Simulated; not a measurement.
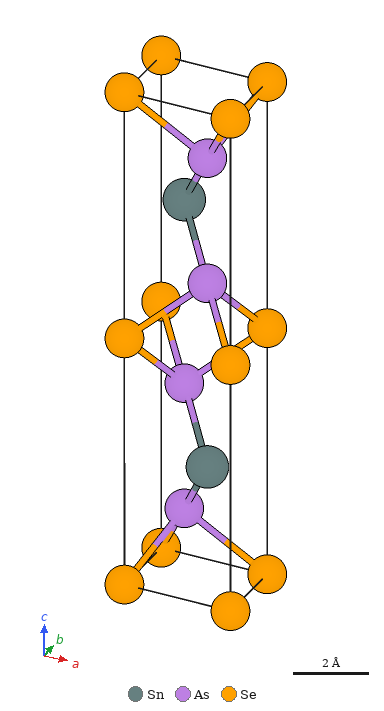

Ball-and-stick representation of a periodic structure, projected slightly off an axis. The conventional unit cell is drawn as a box. Cell: a = 3.97 Å, b = 3.97 Å, c = 13.64 Å, α = 90.00°, β = 90.00°, γ = 120.00°.

The cell started as a structure type filled with these elements by a generator (whether the compound takes this form wasn't checked). Earlier steps of the study may have refined or changed the cell and positions. It was the input of a calculation with the program.

### Summary of the structure:

The compound is SnAs$_{2}$Se. It belongs to space group P6_3/mmc (No. 194) and has a primitive hexagonal lattice. Atoms per cell: 8 (2 Sn, 4 As, 2 Se). About every Sn there are six As in a distorted trigonal prismatic arrangement at about 2.9 Å. Each As atom has three Sn and three Se in an octahedral arrangement (about 2.9 Å to Sn, 2.8 Å to Se) around it. About every Se there are six As in an octahedral arrangement at about 2.8 Å. The bonds build a three-dimensional framework.

All computed values are from DFT PBE, scalar-relativistic, plane waves, PAW. Settings: a 420 eV plane-wave basis, k-points on a 12×12×4 grid, Gaussian smearing of 0.1 eV, no spin polarisation.

### Classify it as metallic or gapped, with the value.

A metal: bands cross the Fermi level.

### Estimate the Bader charges.

Sn +0.47 e; As -0.11 e; Se -0.25 e.

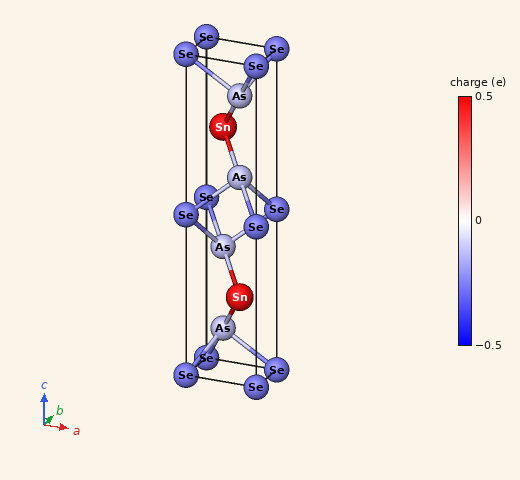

The atoms coloured by those charges. The run's cell of 8 atoms is drawn.

### Can this geometry be taken as optimised?

Yes. All forces vanish to within 0.01 eV/Å. The pressure is 0.0 GPa, close to zero.

The PBE single point behind this (8 atoms in its input) took 76 s of wall time on one thread of AMD EPYC 9R45 (Zen 5), with a peak memory of 1.4 GiB. The command was `dft run input.yaml --threads 1 --pin off --max-ram 2560MiB --backend cpu --events-out ev --progress --plain --runs-dir out`. The host was shared, so the time is rough. The program was a development build.
